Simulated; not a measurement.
## Collinear magnetic orders of CaFe2As2

A self-consistent run ends on one state, which hangs on the start. Several orders of CaFe2As2 are therefore started and their energies compared.

Program: an electronic-structure code. Level of theory: PBE; plane-wave spin-polarised DFT, collinear, PAW, self-consistent single point; PAW set soft_1. Results are calculated unless marked as measured.

**Measured values to reproduce.**

“Low energy spin dynamics in the antiferromagnetic phase of CaFe2As2” (2009, arxiv:0902.4492) quotes from earlier work for CaFe2As2, orthorhombic, antiferromagnetic (earlier neutron work quoted by the paper): moment (ordered moment per Fe) about 0.8 μB [Literature neutron value, given elsewhere in the paper as roughly 0.8; measured on …].

Most raw output is cut from this account.

In doubt: couplings from runs with rigid moments are approximate, which bears on exchange couplings and what follows from them.

## Step 1: The structure

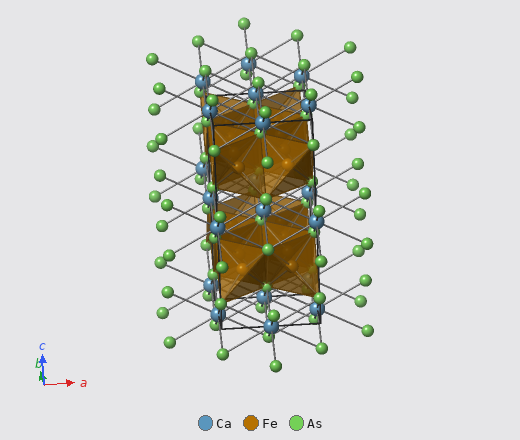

The starting structure, seen slightly off an axis (calcium blue, iron orange, arsenic green). 1×2×1 cells are drawn. This picture shows the conventional cell, with its axes. Some periodic images of atoms are drawn too.

## Step 2: Order 1, typed as ferro ++

A self-consistent run from these starting moments shows which magnetic state they lead to.

All moments start parallel, the simplest order.

The input, input.yaml:

```yaml
crystal:
  lattice:
    - [0.0, 2.7476037344, 5.9011939204]
    - [2.7440008356, 0.0, 5.9011939204]
    - [2.7440008356, 2.7476037344, 0.0]
  atoms:
    - { symbol: Ca, position: [0.5, 0.5, 0.5] }
    - { symbol: Fe, position: [0.25, 0.25, 0.25], spin: 2.8 }
    - { symbol: Fe, position: [0.75, 0.75, 0.75], spin: 2.8 }
    - { symbol: As, position: [0.8762355, 0.8762355, 0.1237645] }
    - { symbol: As, position: [0.1237645, 0.1237645, 0.8762355] }
magnetization:
  spin_polarized: true
kpoints:
  mp_grid: { grid: [8, 8, 8] }
hamiltonian:
  xc: pbe
  pseudopotentials: { kind: paw, paw: { folder: soft_1 } }
scf:
  occupations: { method: fermi_dirac, width: 0.05 }
  lower_state_search: "off"
checkpoint:
  write: ground.run
  compress: false
  write_wavefunctions: false
  write_every: 100000
```

Started as:

```console
$ dft run input.yaml --threads 4 --pin off --max-ram 8192MiB --backend cpu --events-out ev --progress --plain --runs-dir out
```

Run time: 25 s. Hardware: 4 threads of Arm Neoverse V1, shared host; peak memory 0.79 GiB.

Site moment by atom:

```csv
atom,site moment (μB)
Ca1,0.04
Fe2,2.39
Fe3,2.39
As4,-0.03
As5,-0.03
```

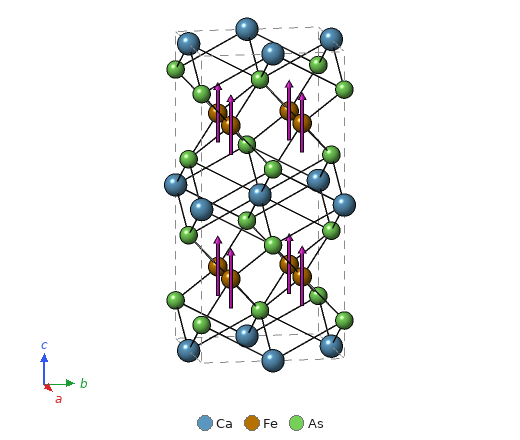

Site moment as arrows, the longest 2.39 μB. Up and down stand for the sign. Arrows give size and sign along the axis of quantisation, drawn up and down the page. Some periodic images of atoms are drawn too.

The run ends ferromagnetic, with moments up to 2.39 μB.

## Step 3: Start 2: antiferro q=(0,1/2,1/2) +−−+

Wavevectors q are in fractions of the reciprocal vectors of the first cell as typed.

Now an order with opposed moments, at the same cutoff and smearing.

This order needs a doubled cell of 10 atoms.

input.yaml, the sections that differ from step 2:

```yaml
crystal:
  lattice:
    - [0.0, 2.7476037344, 5.9011939204]
    - [5.4880016712, 0.0, 11.8023878408]
    - [5.4880016712, 2.7476037344, 5.9011939204]
  atoms:
    - { symbol: Ca, position: [0.5, 0.0, 0.5] }
    - { symbol: Ca, position: [0.5, 0.5, 0.5] }
    - { symbol: Fe, position: [0.25, 0.0, 0.25], spin: 2.8 }
    - { symbol: Fe, position: [0.25, 0.5, 0.25], spin: -2.8 }
    - { symbol: Fe, position: [0.75, 0.0, 0.75], spin: -2.8 }
    - { symbol: Fe, position: [0.75, 0.5, 0.75], spin: 2.8 }
    - { symbol: As, position: [0.8762355, 0.3762355, 0.1237645] }
    - { symbol: As, position: [0.8762355, 0.8762355, 0.1237645] }
    - { symbol: As, position: [0.1237645, 0.6237645, 0.8762355] }
    - { symbol: As, position: [0.1237645, 0.1237645, 0.8762355] }
kpoints:
  mp_grid: { grid: [8, 4, 8] }
output:
  write_density: true
  write_potential: true
  elf: true
  volumetric_format: npy
# magnetization, hamiltonian, scf, checkpoint: as in step 2
```

Elapsed: 40 s, on 4 threads; peak memory 1.4 GiB.

Site moment by atom:

```csv
atom,site moment (μB)
Ca1,0.00
Ca2,0.00
Fe3,2.17
Fe4,-2.17
Fe5,-2.17
Fe6,2.17
As7,0.00
As8,0.00
As9,0.00
As10,0.00
```

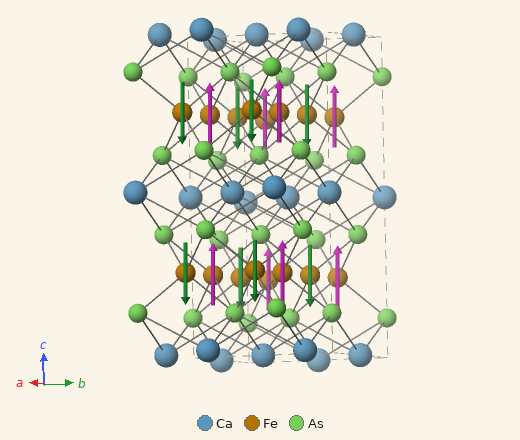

Site moment as arrows, the longest 2.17 μB. Up and down stand for the sign. Arrows give size and sign along the axis of quantisation, drawn up and down the page. The two directions have two colours. 2×1×1 conventional cells are drawn. Some periodic images of atoms are drawn too.

The run ends antiferromagnetic, with moments up to 2.17 μB, 21.0 meV an atom below the first run in free energy.

## Step 4: Order 3, typed as antiferro q=(1/2,1/2,0) +−−+

The cell is doubled to 10 atoms to hold this order.

This run holds the same structure in another cell (a 6.509 → 13.019 Å, b 13.016 → 12.425 Å, c 8.514 → 3.883 Å, α 25.8 → 71.8°, β 40.1 → 72.6°, γ 34.7 → 17.4°).

input.yaml, the sections that differ from step 3:

```yaml
crystal:
  lattice:
    - [0.0, 5.4952074688, 11.8023878408]
    - [2.7440008356, 2.7476037344, 11.8023878408]
    - [2.7440008356, 2.7476037344, 0.0]
  atoms:
    - { symbol: Ca, position: [0.0, 0.5, 0.5] }
    - { symbol: Ca, position: [0.5, 0.5, 0.5] }
    - { symbol: Fe, position: [0.0, 0.25, 0.25], spin: 2.8 }
    - { symbol: Fe, position: [0.5, 0.25, 0.25], spin: -2.8 }
    - { symbol: Fe, position: [0.0, 0.75, 0.75], spin: -2.8 }
    - { symbol: Fe, position: [0.5, 0.75, 0.75], spin: 2.8 }
    - { symbol: As, position: [0.0, 0.8762355, 0.1237645] }
    - { symbol: As, position: [0.5, 0.8762355, 0.1237645] }
    - { symbol: As, position: [0.0, 0.1237645, 0.8762355] }
    - { symbol: As, position: [0.5, 0.1237645, 0.8762355] }
kpoints:
  mp_grid: { grid: [4, 8, 8] }
# magnetization, hamiltonian, scf, checkpoint: as in step 3
# output: removed
```

Wall time 31 s (4 threads); peak memory 1.4 GiB; 2.1 min of CPU time.

Site moment by atom:

```csv
atom,site moment (μB)
Ca1,0.00
Ca2,0.00
Fe3,2.29
Fe4,-2.29
Fe5,-2.29
Fe6,2.29
As7,0.03
As8,-0.03
As9,-0.03
As10,0.03
```

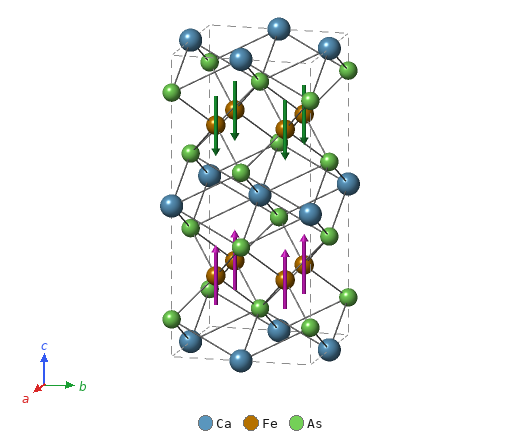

Site moment as arrows, the longest 2.29 μB. Up and down stand for the sign. Arrows give size and sign along the axis of quantisation, drawn up and down the page. The two directions have two colours. Some periodic images of atoms are drawn too.

The run ends antiferromagnetic, with moments up to 2.29 μB, 16.0 meV an atom above the first run in free energy.

## Step 5: Start 4: antiferro +−

input.yaml, the sections that differ from step 4:

```yaml
crystal:
  lattice:
    - [0.0, 2.7476037344, 5.9011939204]
    - [2.7440008356, 0.0, 5.9011939204]
    - [2.7440008356, 2.7476037344, 0.0]
  atoms:
    - { symbol: Ca, position: [0.5, 0.5, 0.5] }
    - { symbol: Fe, position: [0.25, 0.25, 0.25], spin: 2.8 }
    - { symbol: Fe, position: [0.75, 0.75, 0.75], spin: -2.8 }
    - { symbol: As, position: [0.8762355, 0.8762355, 0.1237645] }
    - { symbol: As, position: [0.1237645, 0.1237645, 0.8762355] }
kpoints:
  mp_grid: { grid: [8, 8, 8] }
# magnetization, hamiltonian, scf, checkpoint: as in step 4
```

It took 50 s on 4 threads; peak memory 0.74 GiB.

The run ends antiferromagnetic, with moments up to 2.03 μB, 21.0 meV an atom above the first run in free energy.

## Step 6: Start 5: antiferro q=(0,1/2,1/2) +−+−

The cell is doubled to 10 atoms to hold this order.

input.yaml, the sections that differ from step 5:

```yaml
crystal:
  lattice:
    - [0.0, 2.7476037344, 5.9011939204]
    - [5.4880016712, 0.0, 11.8023878408]
    - [5.4880016712, 2.7476037344, 5.9011939204]
  atoms:
    - { symbol: Ca, position: [0.5, 0.0, 0.5] }
    - { symbol: Ca, position: [0.5, 0.5, 0.5] }
    - { symbol: Fe, position: [0.25, 0.0, 0.25], spin: 2.8 }
    - { symbol: Fe, position: [0.25, 0.5, 0.25], spin: -2.8 }
    - { symbol: Fe, position: [0.75, 0.0, 0.75], spin: 2.8 }
    - { symbol: Fe, position: [0.75, 0.5, 0.75], spin: -2.8 }
    - { symbol: As, position: [0.8762355, 0.3762355, 0.1237645] }
    - { symbol: As, position: [0.8762355, 0.8762355, 0.1237645] }
    - { symbol: As, position: [0.1237645, 0.6237645, 0.8762355] }
    - { symbol: As, position: [0.1237645, 0.1237645, 0.8762355] }
kpoints:
  mp_grid: { grid: [8, 4, 8] }
# magnetization, hamiltonian, scf, checkpoint: as in step 5
```

The job ended after 33 s (4 threads; peak memory 1.4 GiB; 2.2 min of CPU time).

The run ends antiferromagnetic, with moments up to 2.22 μB, 36.1 meV an atom below the first run in free energy.

## Step 7: Order 6, typed as antiferro q=(1/2,0,1/2) +−−+

This order needs a doubled cell of 10 atoms.

This run holds the same structure in another cell (a 6.509 → 13.019 Å, b 13.016 → 6.508 Å, α 25.8 → 40.2°, β 40.1 → 25.8°).

input.yaml, the sections that differ from step 6:

```yaml
crystal:
  lattice:
    - [0.0, 5.4952074688, 11.8023878408]
    - [2.7440008356, 0.0, 5.9011939204]
    - [2.7440008356, 5.4952074688, 5.9011939204]
  atoms:
    - { symbol: Ca, position: [0.0, 0.5, 0.5] }
    - { symbol: Ca, position: [0.5, 0.5, 0.5] }
    - { symbol: Fe, position: [0.0, 0.25, 0.25], spin: 2.8 }
    - { symbol: Fe, position: [0.5, 0.25, 0.25], spin: -2.8 }
    - { symbol: Fe, position: [0.0, 0.75, 0.75], spin: -2.8 }
    - { symbol: Fe, position: [0.5, 0.75, 0.75], spin: 2.8 }
    - { symbol: As, position: [0.3762355, 0.8762355, 0.1237645] }
    - { symbol: As, position: [0.8762355, 0.8762355, 0.1237645] }
    - { symbol: As, position: [0.6237645, 0.1237645, 0.8762355] }
    - { symbol: As, position: [0.1237645, 0.1237645, 0.8762355] }
kpoints:
  mp_grid: { grid: [4, 8, 8] }
# magnetization, hamiltonian, scf, checkpoint: as in step 6
```

The job ended after 38 s (4 threads; peak memory 1.3 GiB; 2.5 min of CPU time).

The run ends antiferromagnetic, with moments up to 2.17 μB, 21.3 meV an atom below the first run in free energy.

## Step 8: The states side by side

Lowest of the starts tried; no proof of the ground state. Ranking, by row:

```csv
typed order,final state,order kept,energy over the lowest (meV an atom),energy (meV a magnetic atom),largest moment (μB),net moment (μB a cell),atoms
"antiferro q=(0,1/2,1/2) +-+-",antiferromagnetic,yes,0,0,2.224,0,10
"antiferro q=(1/2,0,1/2) +--+",antiferromagnetic,yes,14.81,37.02,2.173,0,10
"antiferro q=(0,1/2,1/2) +--+",antiferromagnetic,yes,15.15,37.88,2.173,0,10
ferro ++,ferromagnetic,yes,36.12,90.31,2.385,4.907,5
"antiferro q=(1/2,1/2,0) +--+",antiferromagnetic,yes,52.17,130.4,2.287,0,10
antiferro +-,antiferromagnetic,yes,57.11,142.8,2.034,0,5
```

## Step 9: Do the couplings give these energies?

Couplings from a run on the lowest state (rigid moments), the nearest shells, then any above a tenth of the largest J:

```csv
pair,distance (Å),mean J (meV),range within the shell (meV)
Fe–Fe,2.74,-0.905,33
Fe–Fe,3.88,-8.57,0
Fe–Fe,5.49,-3.53,3.4
Fe–Fe,5.90,-1.85,0
Fe–Fe,6.14,1.24,2.4
Fe–Fe,6.51,-0.587,2.0
Fe–Fe,7.06,0.427,1.9
Fe–Fe,7.77,0.218,0
```

With E = −Σ J e·e over ordered pairs, summed pair by pair out to 9.90 Å, the orders cost (meV a magnetic atom):

```csv
typed order,self-consistent,from the couplings
"antiferro q=(0,1/2,1/2) +-+-",0.0,0.0
"antiferro q=(1/2,0,1/2) +--+",37.0,29.9
"antiferro q=(0,1/2,1/2) +--+",37.9,167.7
ferro ++,90.3,152.1
"antiferro q=(1/2,1/2,0) +--+",130.4,143.8
antiferro +-,142.8,163.7
```

## Step 10: Outcome

```yaml
lowest_state_found: antiferromagnetic (typed antiferro q=(0,1/2,1/2) +−+−)
largest_site_moment_in_that_state: 2.22 μB
net_moment_a_cell_in_that_state: 0 μB
next_state: antiferromagnetic, 37.0 meV a magnetic atom higher
```

What this shows: Of the runs that finished, the antiferromagnetic state from the start «antiferro q=(0,1/2,1/2) +−+−» lies lowest, with moments up to 2.22 μB, 37 meV a magnetic atom below the next, another antiferromagnetic state. The couplings rank the orders otherwise than the self-consistent runs; why was not tested.

What this leaves open: Only free energies at a smearing of 0.05 eV are compared; with states at the Fermi level the differences shift at zero width. Only 6 distinct end states were reached, which is no proof of the ground state: further patterns and wavevectors are not in the ranking. Computed site moments are spin alone, inside a sphere; measured ones hold the orbital part as well. The cell is a computed entry of a database, at its computed volume; whether it is the phase that this substance takes at low temperature was not checked, so the results belong to this structure alone. The program's own search for lower states was off in the run that this rests on.

Comparison with the measured values:

| quantity | measured | PBE |
| --- | --- | --- |
| moment (Fe) (μB) | 0.8 | 2.22 (+178.0 %) |

Measured values from arxiv:0902.4492 (2009).

Verdict: The moment is off by +178.0 %. No cell relaxation is part of this session.

[Logs and program files are shortened in this print: banners, set-up blocks, solver, clock and traceback lines can be left out without a mark of their own.]

[Logs are printed without paths, hosts, clocks, repeated set-up lines and the standing remarks that a program may print on its own settings, such as how far it seeks lower states.]

[Hosts, paths, dates, database ids (printed as entryN), source tags and the programs' standing remarks are cut or masked in the printed files.]

[Where a cell is said to come from a database of computed structures, the database is the Materials Project.]
